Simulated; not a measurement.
# F_i in CsAlF₄: formation energy and charge states

An F interstitial, placed in a void with 9 neighbours (F_i) in CsAlF₄ (P6̄2m), in a supercell of 72 atoms. The total energies were computed with PBEsol. Formation energies are given with chemical potentials of the pure elements. For F this is the F-rich limit, where the defect costs the least; other conditions shift all charge states alike. The solid line is the lowest formation energy, dotted lines continue each charge state, and the slope is the charge.

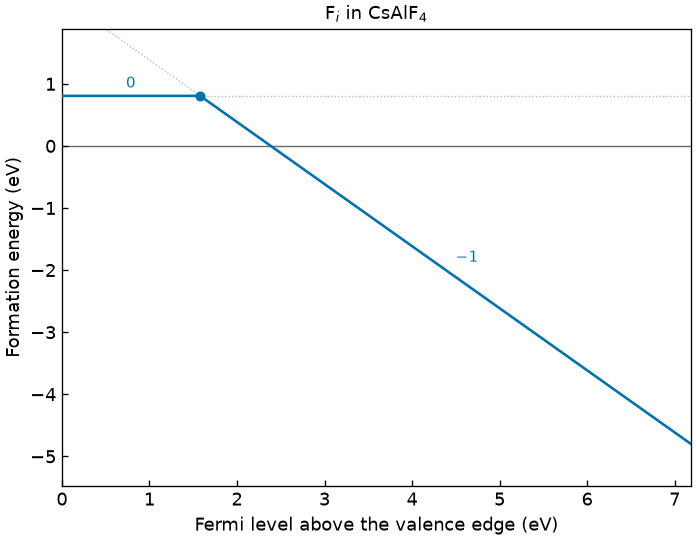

As the Fermi level rises through the gap, the lowest state goes 0 → −1. The transition level is ε(0/−1) = 1.58 eV, counted from the valence edge. The formation energy is negative above about 2.4 eV; the crystal would take up the defect until the Fermi level leaves that range.

```
charge state  formation energy at the valence edge (eV)  at the conduction edge (eV)
           0                                       0.81                         0.81
          −1                                       2.38                        −4.80
```

Charge states from +1 to −1 were run. In charge state +1 carriers would sit in a band of the host, so it is left out. Only this site was run; in some charge states another one may be lower. The corrections for finite cell size reach 0.16 eV. The gap of 7.19 eV is that of PBEsol, which is as a rule too small; with a hybrid functional levels can move by an eV or more too. The host's structure is taken as given; whether CsAlF₄ has it at room conditions isn't tested.

Wall times in the study that this comes from, which may hold more runs than are used here, all on 4 threads of Arm Neoverse V2, shared host:

| run | level | formula | atoms | charge | k-mesh | cutoff | wall time |
| --- | --- | --- | --- | --- | --- | --- | --- |
| cell relaxation | PBEsol | CsAlF4 | 18 | 0 | 4×4×8 | 420 eV | 53 s |
| DFPT phonons | PBEsol | CsAlF4 | 18 | 0 | 3×3×7 | 420 eV | 7.3 min |
| relaxation of atoms | PBEsol | Cs12Al12F49 | 73 | -1 | 1×1×1 | 420 eV | 95 s |
| relaxation of atoms | PBEsol, spin-polarised | Cs12Al12F49 | 73 | 0 | 1×1×1 | 420 eV | 9.4 min |
| relaxation of atoms | PBEsol | Cs12Al12F49 | 73 | +1 | 1×1×1 | 420 eV | 5.4 min |
| relaxation of atoms | PBEsol | CsAlF4 | 18 | 0 | 1×1×4 | 420 eV | 4.9 s |
| SCF, from a saved state | PBEsol | Cs12Al12F49 | 73 | -1 | 1×1×1 | 420 eV | 21 s |
| SCF and fields at the nuclei, from a saved state | PBEsol, spin-polarised | Cs12Al12F49 | 73 | 0 | 1×1×1 | 420 eV | 40 s |
| SCF, from a saved state | PBEsol | Cs12Al12F49 | 73 | +1 | 1×1×1 | 420 eV | 16 s |
| SCF and bands | PBEsol | CsAlF4 | 18 | 0 | 1×1×4 | 420 eV | 2.5 min |
| place-levels (post-processing) | PBEsol | Cs12Al12F49 | 73 | 0 | – | – | 0.16 s |

Each time is that of one step. Some steps read the files of earlier runs, which need not all be listed here.
